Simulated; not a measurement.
# SrO (Fm-3m): phonons and vibrational spectra

Aim: the vibrations of SrO (Fm-3m), their spectra, and whether the structure is stable.

Main program and level: unnamed code; DFT LDA, scalar-relativistic, plane waves, PAW.

The database entry behind the starting cell differs from later determinations by our own check (about 0.5 % short), so it need not match the best structure at ambient conditions.

## Step 1: Starting point

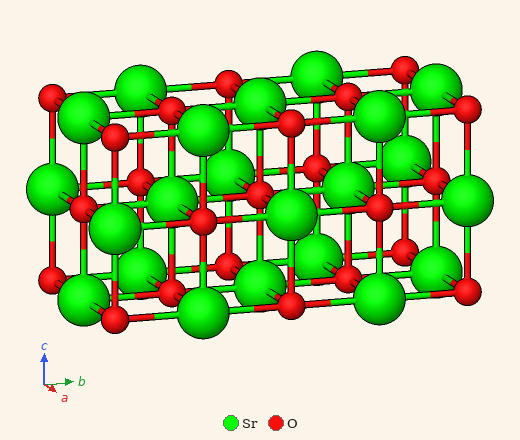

Start, viewed slightly off an axis; strontium green, oxygen red. 1×2×1 cells are drawn. This picture shows the conventional cell, with its axes. Some periodic images of atoms are drawn too.

Structure file:

```cif
data_structure
_symmetry_space_group_name_H-M 'P 1'
_symmetry_Int_Tables_number 1
_cell_length_a 3.6293
_cell_length_b 3.6293
_cell_length_c 3.6293
_cell_angle_alpha 60.000
_cell_angle_beta 60.000
_cell_angle_gamma 60.000
_cell_volume 33.80
loop_
_atom_site_label
_atom_site_type_symbol
_atom_site_fract_x
_atom_site_fract_y
_atom_site_fract_z
_atom_site_occupancy
Sr1 Sr 0.50000 0.50000 0.50000 1
O2 O 0.00000 0.00000 0.00000 1
```

## Step 2: Relaxation

The cell and atoms are relaxed, since residual forces and stress would shift the frequencies.

The input, input.yaml:

```yaml
crystal:
  lattice:
    - [0.0, 2.5663, 2.5663]
    - [2.5663, 0.0, 2.5663]
    - [2.5663, 2.5663, 0.0]
  atoms:
    - { symbol: Sr, position: [0.5, 0.5, 0.5] }
    - { symbol: O, position: [0.0, 0.0, 0.0] }
kpoints:
  mp_grid: { grid: [8, 8, 8] }
hamiltonian:
  xc: lda
scf:
  occupations: { method: gaussian, width: 0.02 }
output:
  forces: true
  stress: true
  eigenvalues: true
  write_density: true
  write_potential: true
  elf: true
  volumetric_format: npy
relax:
  adjacent_minimum: "off"
  f_tol: 0.005
  max_steps: 80
  cell: { stress_tol: 0.05 }
```

Command:

```console
dft run input.yaml --threads 4 --pin off --max-ram 7168MiB --backend cpu --events-out ev --progress --plain --runs-dir out
```

Numbers of over 12 decimals in the logs are rounded to 6 here.

What it wrote:

```text
Engine: dft, aarch64-unknown-linux-gnu
Pseudopotentials: kind: paw
Pseudopotential: Sr, paw, valence charge 10, recommended cutoff 420 eV (normal), Sr.paw
Pseudopotential: O, paw, valence charge 6, recommended cutoff 420 eV (normal), O.paw
Functional definition: SPW92
  exchange = slater_x
  correlation = pw_c
Crystal: 2 atoms, lattice volume = 33.803 Å³
Basis set: ecut = 420 eV, 645 PW (Γ)
Bands: 12, of which v1, the nominal top of the filled ones, is band 8 counted from 1 (7 counted from 0)
Symmetry: 48 space group operations
Space group: Fm-3m (ITA 225), of the structure as read, at distance tolerance 3.2e-5 Å
k-points: 29 of 512
Non-local potential: Sr, projectors of the file, l = 0: 3, l = 1: 2, l = 2: 2
Non-local potential: O, projectors of the file, l = 0: 2, l = 1: 2, l = 2: 1
PAW form: soft (Blöchl's): semilocal exchange-correlation on the pseudo side does not see the compensation charge
PAW frozen core: Sr, regenerated for the run's functional, and the local potential with it (the file was generated under x = pbe(κ = 0.804, μ = 0.219515), c = pbe(β = 0.066725))
PAW frozen core: O, regenerated for the run's functional, and the local potential with it (the file was generated under x = pbe(κ = 0.804, μ = 0.219515), c = pbe(β = 0.066725))
PAW one-centre angular grid: Sr, 110 points (default); XC on 64 Gauss nodes
PAW one-centre angular grid: O, 110 points (default); XC on 64 Gauss nodes
Initial density: superposition of atomic densities (neutral atoms: chi_scale 0, normalization atom), corrected by the library's trained network
Initial wavefunctions: pseudopotential atomic-orbital guess
Functional: x = slater, c = lda
SCF iter   1: F=—  HF=-4002.832240 eV  |F-HF|=—  |Δ(HF+E_count)|=         —  Δρ=1.63e-2  dr2=9.16e-2  ethr=1.77e-3  ⟨swp⟩=8.8  Hψ=2766  notcnv=0
preconditioner: auto → none  [insulator: Δε(μ)=2.871 eV  Ē_g=15.921 eV  σ=0.020 eV  W_gap=1.00  n_scr=8 (ndim 8)  ℏωp=23.9 eV  f_vac=0.000  D(μ)=0.00/eV (n_scr^D=0)  ε∞_Penn≈3.3]
SCF iter   2: F=—  HF=-4002.813203 eV  |F-HF|=—  |Δ(HF+E_count)|=   1.90e-2  Δρ=3.36e-3  dr2=3.65e-3  ethr=5.73e-4  ⟨swp⟩=2.0  Hψ=670  notcnv=0
SCF iter   3: F=—  HF=-4002.812552 eV  |F-HF|=—  |Δ(HF+E_count)|=   6.51e-4  Δρ=9.45e-4  dr2=1.49e-4  ethr=2.28e-5  ⟨swp⟩=2.0  Hψ=426  notcnv=0
SCF iter   4: F=—  HF=-4002.812511 eV  |F-HF|=—  |Δ(HF+E_count)|=   4.06e-5  Δρ=5.38e-5  dr2=6.39e-7  ethr=9.32e-7  ⟨swp⟩=2.4  Hψ=523  notcnv=0
SCF iter   5: F=—  HF=-4002.812519 eV  |F-HF|=—  |Δ(HF+E_count)|=   7.85e-6  Δρ=1.53e-5  dr2=2.87e-8  ethr=3.99e-9  ⟨swp⟩=2.1  Hψ=588  notcnv=0
SCF iter   6: F=-4002.812519 eV  HF=-4002.812519 eV  |F-HF|=2.13e-10  |Δ(HF+E_count)|=   2.07e-9  Δρ=1.57e-6  dr2=5.46e-10  ethr=1.79e-10  ⟨swp⟩=6.7  Hψ=2160  notcnv=0
SCF 1 converged in 6 iterations: F = -4002.812519 eV  dr2 = 5.46e-10
  greatest PAW one-centre occupation: 0.987 electrons in one spin orbital (limit 2), on the Sr atom at site 0 (counted from 0), in its partial waves of l = 0
relax step   1: F+E_penalty+E_count = -4002.81251889 eV  Δ(F+E_penalty+E_count) = +0.000e0 eV  max|allowed force component| = 6.147e-30 eV/Å  Δτ_max = 0.0000 Å  P = -3.830 GPa  Ω = 33.803 Å³  (6 SCF iters, dr2 threshold 1.00e-7 eV, accepted)
Crystal: 2 atoms, lattice volume = 31.193 Å³
Basis set: ecut = 420 eV, 609 PW (Γ)
Initial density: handed on by an earlier stage of this run
Initial wavefunctions: those handed on with the density
iter 1 solved again at ethr=1.91e-5 eV; its pass at ethr=3.10e-3 eV (dr2=3.05e-3 eV) is discarded
SCF iter   1: F=—  HF=-4002.817790 eV  |F-HF|=—  |Δ(HF+E_count)|=         —  Δρ=3.96e-3  dr2=3.40e-3  ethr=1.91e-5  ⟨swp⟩=2.6  Hψ=3008  notcnv=0
preconditioner: auto → none  [insulator: Δε(μ)=3.112 eV  Ē_g=16.376 eV  σ=0.020 eV  W_gap=1.00  n_scr=8 (ndim 8)  ℏωp=24.9 eV  f_vac=0.000  D(μ)=0.00/eV (n_scr^D=0)  ε∞_Penn≈3.3]
SCF iter   2: F=—  HF=-4002.817246 eV  |F-HF|=—  |Δ(HF+E_count)|=   5.43e-4  Δρ=1.24e-3  dr2=3.53e-4  ethr=1.91e-5  ⟨swp⟩=2.2  Hψ=561  notcnv=0
SCF iter   3: F=—  HF=-4002.817278 eV  |F-HF|=—  |Δ(HF+E_count)|=   3.17e-5  Δρ=2.72e-4  dr2=1.86e-5  ethr=2.21e-6  ⟨swp⟩=1.9  Hψ=473  notcnv=0
SCF iter   4: F=—  HF=-4002.817285 eV  |F-HF|=—  |Δ(HF+E_count)|=   6.73e-6  Δρ=2.81e-5  dr2=1.12e-7  ethr=1.16e-7  ⟨swp⟩=2.1  Hψ=449  notcnv=0
iter 5 did not close the SCF: its close was put off for the readings that it lacked (scf_convergence_deferred on its scf_iter line)
SCF iter   5: F=-4002.817285 eV  HF=-4002.817285 eV  |F-HF|=1.90e-9  |Δ(HF+E_count)|=   4.39e-9  Δρ=4.75e-6  dr2=4.10e-9  ethr=6.97e-10  ⟨swp⟩=2.0  Hψ=580  notcnv=0
SCF iter   6: F=-4002.817285 eV  HF=-4002.817285 eV  |F-HF|=5.91e-12  |Δ(HF+E_count)|=  3.86e-10  Δρ=7.34e-7  dr2=5.87e-11  ethr=2.56e-11  ⟨swp⟩=6.3  Hψ=1973  notcnv=0
SCF 2 converged in 6 iterations: F = -4002.817285 eV  dr2 = 5.87e-11
relax step   2: F+E_penalty+E_count = -4002.81728473 eV  Δ(F+E_penalty+E_count) = -4.766e-3 eV  max|allowed force component| = 5.160e-30 eV/Å  Δτ_max = 0.0000 Å  P = +4.905 GPa  Ω = 31.193 Å³  energy of the carried Pulay correction = +8.614e-3 eV  (6 SCF iters, dr2 threshold 2.00e-7 eV, rejected (line search))
Crystal: 2 atoms, lattice volume = 32.607 Å³
iter 1 solved again at ethr=9.62e-6 eV; its pass at ethr=3.10e-3 eV (dr2=1.54e-3 eV) is discarded
SCF iter   1: F=—  HF=-4002.832306 eV  |F-HF|=—  |Δ(HF+E_count)|=         —  Δρ=2.41e-3  dr2=1.38e-3  ethr=9.62e-6  ⟨swp⟩=1.9  Hψ=2763  notcnv=0
preconditioner: auto → none  [insulator: Δε(μ)=3.108 eV  Ē_g=16.162 eV  σ=0.020 eV  W_gap=1.00  n_scr=8 (ndim 8)  ℏωp=24.3 eV  f_vac=0.000  D(μ)=0.00/eV (n_scr^D=0)  ε∞_Penn≈3.3]
SCF iter   2: F=—  HF=-4002.832093 eV  |F-HF|=—  |Δ(HF+E_count)|=   2.13e-4  Δρ=7.00e-4  dr2=1.28e-4  ethr=8.64e-6  ⟨swp⟩=2.0  Hψ=446  notcnv=0
SCF iter   3: F=—  HF=-4002.832108 eV  |F-HF|=—  |Δ(HF+E_count)|=   1.46e-5  Δρ=1.57e-4  dr2=6.72e-6  ethr=7.99e-7  ⟨swp⟩=2.1  Hψ=554  notcnv=0
SCF iter   4: F=—  HF=-4002.832109 eV  |F-HF|=—  |Δ(HF+E_count)|=   9.33e-7  Δρ=1.88e-5  dr2=6.83e-8  ethr=4.20e-8  ⟨swp⟩=2.4  Hψ=507  notcnv=0
SCF iter   5: F=—  HF=-4002.832110 eV  |F-HF|=—  |Δ(HF+E_count)|=   1.48e-6  Δρ=3.53e-6  dr2=2.24e-9  ethr=4.27e-10  ⟨swp⟩=2.3  Hψ=571  notcnv=0
SCF iter   6: F=—  HF=-4002.832110 eV  |F-HF|=—  |Δ(HF+E_count)|=  1.90e-10  Δρ=4.83e-7  dr2=4.17e-11  ethr=1.40e-11  ⟨swp⟩=2.6  Hψ=548  notcnv=0
SCF iter   7: F=-4002.832110 eV  HF=-4002.832110 eV  |F-HF|=0.00e0  |Δ(HF+E_count)|=  2.73e-12  Δρ=3.31e-8  dr2=9.54e-14  ethr=1.00e-12  ⟨swp⟩=6.4  Hψ=1508  notcnv=0
SCF 3 converged in 7 iterations: F = -4002.832110 eV  dr2 = 9.54e-14
relax step   3: F+E_penalty+E_count = -4002.83211007 eV  Δ(F+E_penalty+E_count) = -1.959e-2 eV  max|allowed force component| = 4.996e-30 eV/Å  Δτ_max = 0.0000 Å  P = -0.272 GPa  Ω = 32.607 Å³  energy of the carried Pulay correction = +3.864e-3 eV  (7 SCF iters, accepted)
[...]
relax step   4: F+E_penalty+E_count = -4002.83244585 eV  Δ(F+E_penalty+E_count) = -3.358e-4 eV  max|allowed force component| = 1.870e-29 eV/Å  Δτ_max = 0.0000 Å  P = -0.007 GPa  Ω = 32.526 Å³  energy of the carried Pulay correction = +4.130e-3 eV  (6 SCF iters, dr2 threshold 1.84e-7 eV, accepted)
[...]
relax step   5: F+E_penalty+E_count = -4002.82899039 eV  Δ(F+E_penalty+E_count) = +3.455e-3 eV  max|allowed force component| = 1.617e-29 eV/Å  Δτ_max = 0.0000 Å  P = -0.178 GPa  Ω = 32.526 Å³  stress off target by 1.78e-1 GPa  SCF on the basis re-selected at this cell (its energy is not comparable with the rows above)  (6 SCF iters)
[...]
relax step   6: F+E_penalty+E_count = -4002.82919421 eV  Δ(F+E_penalty+E_count) = -2.038e-4 eV  max|allowed force component| = 4.470e-30 eV/Å  Δτ_max = 0.0000 Å  P = -0.005 GPa  Ω = 32.473 Å³  energy of the carried Pulay correction = +1.735e-4 eV  (6 SCF iters, accepted)
iter 1 solved again at ethr=1.02e-6 eV; its pass at ethr=3.10e-3 eV (dr2=1.64e-4 eV) is discarded
SCF iter   1: F=—  HF=-4002.828928 eV  |F-HF|=—  |Δ(HF+E_count)|=         —  Δρ=2.19e-5  dr2=2.90e-8  ethr=1.02e-6  ⟨swp⟩=3.2  Hψ=3730  notcnv=0
eigensolver tolerance schedule: the retry pair's looser diagonalisation over-reported the residual by 5654.85 of it (diagonalisation noise at an unbounded share of the residual, at the tolerance the schedule requests for it); recorded, not acted on — ethr = c·dr2/N_el stays at c = 1.0e-1
SCF iter   2: F=—  HF=-4002.828923 eV  |F-HF|=—  |Δ(HF+E_count)|=   5.48e-6  Δρ=9.12e-6  dr2=5.01e-9  ethr=1.81e-10  ⟨swp⟩=2.9  Hψ=772  notcnv=0
SCF iter   3: F=—  HF=-4002.828923 eV  |F-HF|=—  |Δ(HF+E_count)|=  8.34e-10  Δρ=3.62e-6  dr2=5.36e-10  ethr=3.13e-11  ⟨swp⟩=1.1  Hψ=353  notcnv=0
iter 4 did not close the SCF: its close was put off for the readings that it lacked (scf_convergence_deferred on its scf_iter line)
SCF iter   4: F=-4002.828923 eV  HF=-4002.828923 eV  |F-HF|=2.73e-12  |Δ(HF+E_count)|=  2.81e-10  Δρ=1.75e-7  dr2=5.14e-12  ethr=3.35e-12  ⟨swp⟩=2.0  Hψ=432  notcnv=0
iter 5 did not close the SCF: its close was put off for the readings that it lacked (scf_convergence_deferred on its scf_iter line)
SCF iter   5: F=-4002.828923 eV  HF=-4002.828923 eV  |F-HF|=9.09e-13  |Δ(HF+E_count)|=  9.09e-13  Δρ=4.45e-8  dr2=6.00e-13  ethr=1.00e-12  ⟨swp⟩=1.0  Hψ=348  notcnv=0
iter 6 did not close the SCF: its close was put off for the readings that it lacked (scf_convergence_deferred on its scf_iter line)
SCF iter   6: F=-4002.828923 eV  HF=-4002.828923 eV  |F-HF|=1.36e-12  |Δ(HF+E_count)|=  9.09e-13  Δρ=1.01e-8  dr2=2.07e-14  ethr=1.00e-12  ⟨swp⟩=1.0  Hψ=348  notcnv=0
iter 7 did not close the SCF: its close was put off for the readings that it lacked (scf_convergence_deferred on its scf_iter line)
SCF iter   7: F=-4002.828923 eV  HF=-4002.828923 eV  |F-HF|=0.00e0  |Δ(HF+E_count)|=  1.82e-12  Δρ=3.66e-9  dr2=3.13e-15  ethr=1.00e-12  ⟨swp⟩=1.0  Hψ=348  notcnv=0
SCF iter   8: F=-4002.828923 eV  HF=-4002.828923 eV  |F-HF|=9.09e-13  |Δ(HF+E_count)|=  9.09e-13  Δρ=4.49e-10  dr2=7.65e-17  ethr=1.00e-12  ⟨swp⟩=3.1  Hψ=1161  notcnv=0
SCF 7 converged in 8 iterations: F = -4002.828923 eV  dr2 = 7.65e-17
relax step   7: F+E_penalty+E_count = -4002.82892287 eV  Δ(F+E_penalty+E_count) = +2.713e-4 eV  max|allowed force component| = 3.599e-30 eV/Å  Δτ_max = 0.0000 Å  P = -0.010 GPa  Ω = 32.473 Å³  stress off target by 1.03e-2 GPa  SCF on the basis re-selected at this cell (its energy is not comparable with the rows above)  (8 SCF iters)
basis re-selected at this cell: Δ(F+E_penalty+E_count) = +2.713e-4 eV, ΔP = -0.005 GPa vs the last step (what re-selecting the basis moved, of the pressure what is left beyond the Pulay correction that the steps carried, after the strain that the cell walked since its last selection, with what the two solves' SCF thresholds leave and, on support functions, any second-order correction that the steps lacked; it is no m [...]
SCF converged after 8 iterations
Free energy (F): -4002.828923 eV
Harris-Foulkes:  -4002.828923 eV  (|F-HF|=9.09e-13)
Internal energy: -4002.828923 eV  (E = F + TS)
E sigma→0 (E₀):  -4002.828923 eV
Fermi energy:    9.594440 eV
--- Per-component energies (eV) ---
  E_band       = -53.268506
  E_kinetic    = 423.140170
  E_local      = -845.114105  (includes V_loc(G=0)·N_el)
  E_nonlocal   = 256.347055
  E_hartree    = 225.154730
  E_xc         = -246.437358
  E_vxc        = -258.105631  (∫ρ·V_xc dr)
  E_paw        = -2743.945495  (= ΣΔE_a)
  E_vpaw       = -79.847947  (= ΣTr[D̂ρ^β])
  E_aug_tail   = 0.002493  (compensation charges beyond the density's cutoff)
  E_ewald      = -1072.367470
  E_core_change = 0.391057  (= ΣΔE_core)
  E_smearing   = -0.000000  (= −TS)
  E_closure    = -0.000000  (closes the sum)
  Σ components = -4002.828923   (vs F -4002.828923, Δ=0.00e0)
--- Forces (eV/Å), atoms counted from 1 ---
  atom   1  Sr     0.00000000     0.00000000    -0.00000000
  atom   2  O     -0.00000000    -0.00000000    -0.00000000
  max |Σ_I F_I| component: 6.48e-30 eV/Å
--- Stress (GPa, compression-positive) ---
       -0.010298      -0.000000       0.000000
       -0.000000      -0.010298      -0.000000
        0.000000      -0.000000      -0.010298
  P = ⅓ Tr σ = -0.0103 GPa (-0.103 kbar)
--- Band table (eV; the first three rows and the last of 29) ---
  k-point 0: bands = [... 4 lower, -5.5127, 8.0330, 8.0330, 8.0330, 12.1756, 14.2976, 14.2976, 14.2976]
  k-point 1: bands = [... 4 lower, -5.1716, 7.5528, 7.8194, 7.8194, 12.9008, 14.1197, 14.6208, 14.6208]
  k-point 2: bands = [... 4 lower, -4.6774, 6.6773, 7.3621, 7.3621, 14.0658, 14.4634, 15.5049, 15.5049]
  k-point 28: bands = [... 4 lower, -4.8874, 6.8319, 7.6664, 7.6664, 14.0791, 14.0791, 17.0504, 19.6506]
--- Relaxed structure (5 steps of the walk, 4 accepted, 2 SCFs on fresh bases) ---
  F+E_penalty+E_count = -4002.82892287 eV   max|allowed force component| = 3.599e-30 eV/Å   (the final SCF, on the basis selected at the relaxed cell)
  cell:  # Å, volume = 32.4730 Å³
    - [0, 2.532197, 2.532197]
    - [2.532197, 0, 2.532197]
    - [2.532197, 2.532197, 0]
  atoms:
    - { symbol: Sr, position: [0.5, 0.5, 0.5] }
    - { symbol: O, position: [0, 0, 0] }
```

Elapsed: 4 s, on 4 threads of Arm Neoverse N1, shared host; peak memory 0.28 GiB; 12 s of CPU time.

The steps of the relaxation:

| step | energy less that of the first step (eV) | largest force component (eV/Å) | pressure (GPa) | volume (Å³) |
| --- | --- | --- | --- | --- |
| 1 | 0.0000 | 0.0000 | -3.83 | 33.80 |
| 2 | -0.0048 | 0.0000 | 4.90 | 31.19 |
| 3 | -0.0196 | 0.0000 | -0.27 | 32.61 |
| 4 | -0.0199 | 0.0000 | -0.01 | 32.53 |
| 5* | -0.0165 | 0.0000 | -0.18 | 32.53 |
| 6 | -0.0167 | 0.0000 | 0.00 | 32.47 |
| 7* | -0.0164 | 0.0000 | -0.01 | 32.47 |

Relaxation steps marked * repeat the geometry before them on a plane-wave basis chosen anew for their cell, so energy and pressure can jump there. Relaxation step 2 was tried and not accepted.

The run keeps the 48 symmetry operations that it works with, so distortions that break them were not tested.

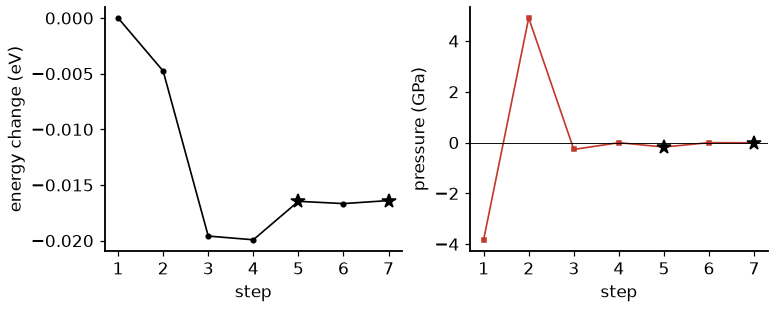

Energy and pressure along the relaxation. Stars mark steps on a basis chosen anew.

| conventional cell, symmetrised | before | after | change |
| --- | --- | --- | --- |
| a (Å) | 5.133 | 5.064 | -1.3 % |
| b (Å) | 5.133 | 5.064 | -1.3 % |
| c (Å) | 5.133 | 5.064 | -1.3 % |
| volume (Å³/atom) | 16.90 | 16.24 | -3.9 % |

The relaxed structure:

```
Sr O
1.0
     0.00000    2.53220    2.53220
     2.53220    0.00000    2.53220
     2.53220    2.53220    0.00000
Sr O
1 1
Direct
  0.50000 0.50000 0.50000
  0.00000 0.00000 0.00000
```

Numbers from this step:

```
pressure           : -0.01030 GPa
gap on the k-mesh  : 3.123 eV
volume per atom    : 16.24 Å³
direct gap on mesh : 3.162 eV
```

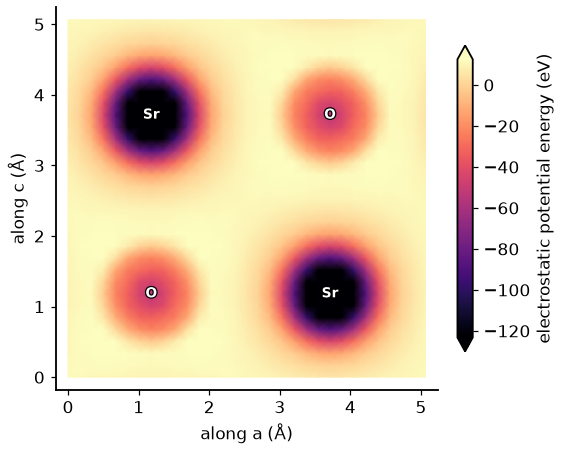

Electrostatic potential energy in the ac plane of the conventional cell at fractional y = 0.000, with atoms of Sr and O within 0.2 Å of it. With pseudopotentials it is smooth inside the atoms' cores, unlike the true potential. The map starts off the cell's origin, so that atoms lie inside it.

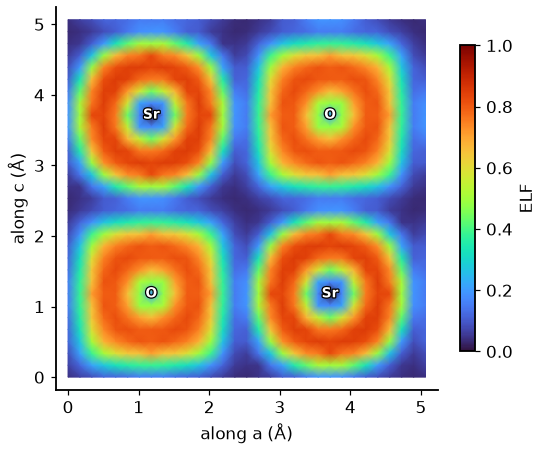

ELF in the ac plane of the conventional cell at fractional y = 0.000, with atoms of Sr and O within 0.2 Å of it. It is the smooth field of the valence electrons, not physical close to the nuclei. The map starts off the cell's origin, so that atoms lie inside it.

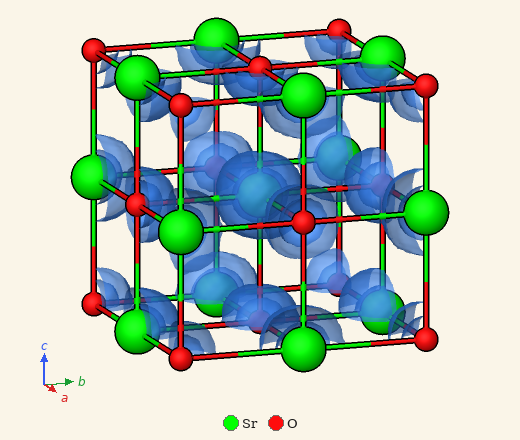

Surface of ELF = 0.78.

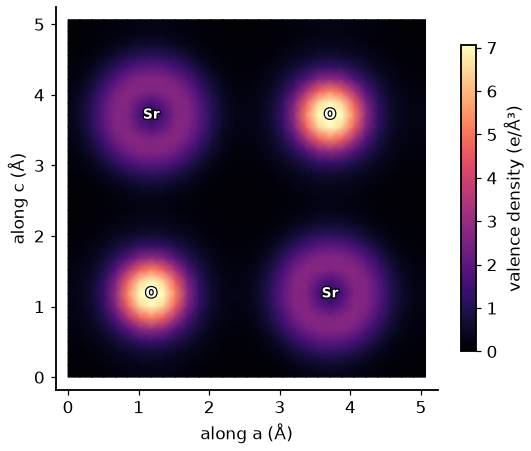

Valence density in the ac plane of the conventional cell at fractional y = 0.000, with atoms of Sr and O within 0.2 Å of it. It is the smooth field of the valence electrons, not physical close to the nuclei. The map starts off the cell's origin, so that atoms lie inside it.

In this step the volume went from 16.90 to 16.24 Å³/atom.

## Step 3: Tight relaxation

Phonons need a cell at rest on their own settings, so the relaxation is repeated with tight tolerances on forces and stress, using the mesh and the filling of the phonon run that follows.

The input, input.yaml:

```yaml
crystal:
  lattice:
    - [0.0, 2.5321974968, 2.5321974968]
    - [2.5321974968, 0.0, 2.5321974968]
    - [2.5321974968, 2.5321974968, 0.0]
  atoms:
    - { symbol: Sr, position: [0.5, 0.5, 0.5] }
    - { symbol: O, position: [0.0, 0.0, 0.0] }
kpoints:
  mp_grid: { grid: [8, 8, 8] }
hamiltonian:
  xc: lda
scf:
  occupations: { method: fixed }
output:
  forces: true
  stress: true
  eigenvalues: true
relax:
  adjacent_minimum: "off"
  f_tol: 0.001
  max_steps: 60
  cell: { stress_tol: 0.01 }
```

What it wrote:

```text
[...]
Crystal: 2 atoms, lattice volume = 32.473 Å³
Basis set: ecut = 420 eV, 609 PW (Γ)
Bands: 12, of which v1, the nominal top of the filled ones, is band 8 counted from 1 (7 counted from 0)
Symmetry: 48 space group operations
[...]
k-points: 29 of 512
[...]
k-point 28: bands = [... 4 lower, -4.8859, 6.8329, 7.6677, 7.6677, 14.0805, 14.0805, 17.0523, 19.6526]
--- Relaxed structure (3 steps of the walk, 3 accepted, 1 SCFs on fresh bases) ---
[...]
cell:  # Å, volume = 32.4699 Å³
    - [0, 2.532115, 2.532115]
    - [2.532115, 0, 2.532115]
    - [2.532115, 2.532115, 0]
  atoms:
    - { symbol: Sr, position: [0.5, 0.5, 0.5] }
    - { symbol: O, position: [0, 0, 0] }
[key lines of the parts left out:]
SCF converged after 5 iterations
Free energy (F): -4002.828933 eV
Fermi energy:    8.034095 eV
P = ⅓ Tr σ = -0.0001 GPa (-0.001 kbar)
```

Elapsed: 3 s, on 4 threads; peak memory 0.27 GiB; 6.9 s of CPU time.

Little changed from the start: no atom moved by 0.005 Å and no cell edge by 0.1 %.

This step gave:

```
pressure        : -6.85e-5 GPa
volume per atom : 16.23 Å³
```

The forces vanish by symmetry and the pressure is 0.000 GPa, within the tolerances set. The cell now holds 16.23 Å³/atom.

(Continued in part 2 of 3.)

[Logs are printed without paths, hosts, clocks, repeated set-up lines and the standing remarks that a program may print on its own settings, such as how far it seeks lower states.]

[Hosts, paths, dates, database ids (printed as entryN), source tags and the programs' standing remarks are cut or masked in the printed files.]
